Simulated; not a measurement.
# MgS: how the Seebeck coefficient falls with doping

Niningerite (MgS), cubic, space group Fm3̄m (No. 225); a = 5.203 Å. Bands from Quantum ESPRESSO (PBEsol and spin–orbit coupling, 16 × 16 × 16 k-points) were interpolated to a fine mesh. The Boltzmann equation is solved for rigid bands with a constant relaxation time τ.

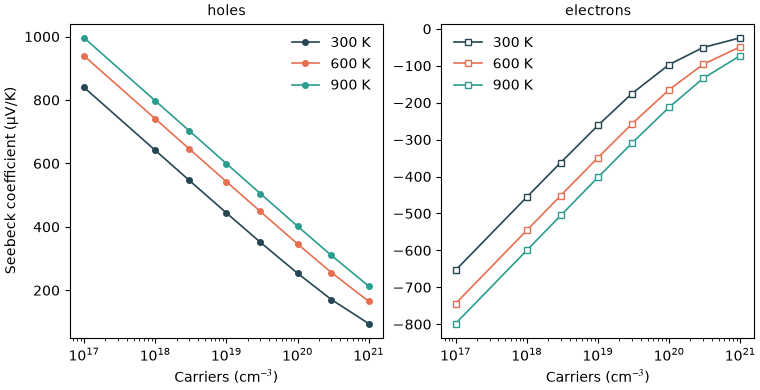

At 300 K and 10²⁰ carriers per cm³, S is 254 µV/K for holes and −97 µV/K for electrons. The density-of-states masses at 300 K, all valleys counted, are 2.4 m_e for holes and 0.75 m_e for electrons; the heavier side has the larger |S|. Between 10¹⁸ and 10¹⁹ cm⁻³ |S| of electrons falls by 194 µV/K, close to (k_B/e) ln 10 = 198 µV/K, the step per tenfold doping when carriers are few enough for Boltzmann statistics. From 10²⁰ to 10²¹ cm⁻³ |S| of electrons falls by only 73 µV/K; at the heavier doping the Fermi level lies 0.44 eV inside the band. Heating from 300 to 900 K raises |S| at every doping shown.

Unless a measurement is named, the values are calculated.

Wall times in the study that this comes from, which may hold more runs than are used here (MgS, 2 atoms, cutoff 84 Ry), on shared hosts:

| program | run | level | k-mesh | dense mesh | hardware | runs | wall time |
| --- | --- | --- | --- | --- | --- | --- | --- |
| Quantum ESPRESSO's pw.x | SCF | PBEsol | 6×6×6 | – | 4 MPI ranks of Arm Neoverse V1 | 7 | 3.4 to 6.6 s each |
| Quantum ESPRESSO's pw.x | SCF | PBEsol | 8×8×8 | – | 4 MPI ranks of Arm Neoverse V1 | 1 | 7 s |
| Quantum ESPRESSO's pw.x | states at fixed density | PBEsol | 22×22×22 | 22×22×22 | 4 MPI ranks of Arm Neoverse V1 | 1 | 51 s |
| Quantum ESPRESSO's pw.x | bands at fixed density | PBEsol | – | – | 4 MPI ranks of Arm Neoverse V1 | 7 | 1.3 to 24 s each |
| Quantum ESPRESSO's ph.x | phonons by linear response | PBEsol | 8×8×8 | – | 4 MPI ranks of Arm Neoverse V1 | 1 | 1.8 min |
| Quantum ESPRESSO's dynmat.x | zone-centre modes, IR and Raman | PBEsol | 8×8×8 | – | 1 thread of Arm Neoverse V1 | 2 | 0.45 s each |
| Quantum ESPRESSO's pw.x | SCF | PBEsol, spin-orbit | 8×8×8 | – | 4 MPI ranks of Arm Neoverse V1 | 1 | 24 s |
| Quantum ESPRESSO's pw.x | states at fixed density | PBEsol, spin-orbit | 16×16×16 | 16×16×16 | 4 MPI ranks of Arm Neoverse V1 | 1 | 1.7 min |
| Quantum ESPRESSO's pw.x | bands at fixed density | PBEsol, spin-orbit | – | – | 4 MPI ranks of Arm Neoverse V1 | 1 | 1.8 min |

Each time is that of one step. Some steps read the files of earlier runs, which need not all be listed here.

[This study's Quantum ESPRESSO runs used version 7.5.]
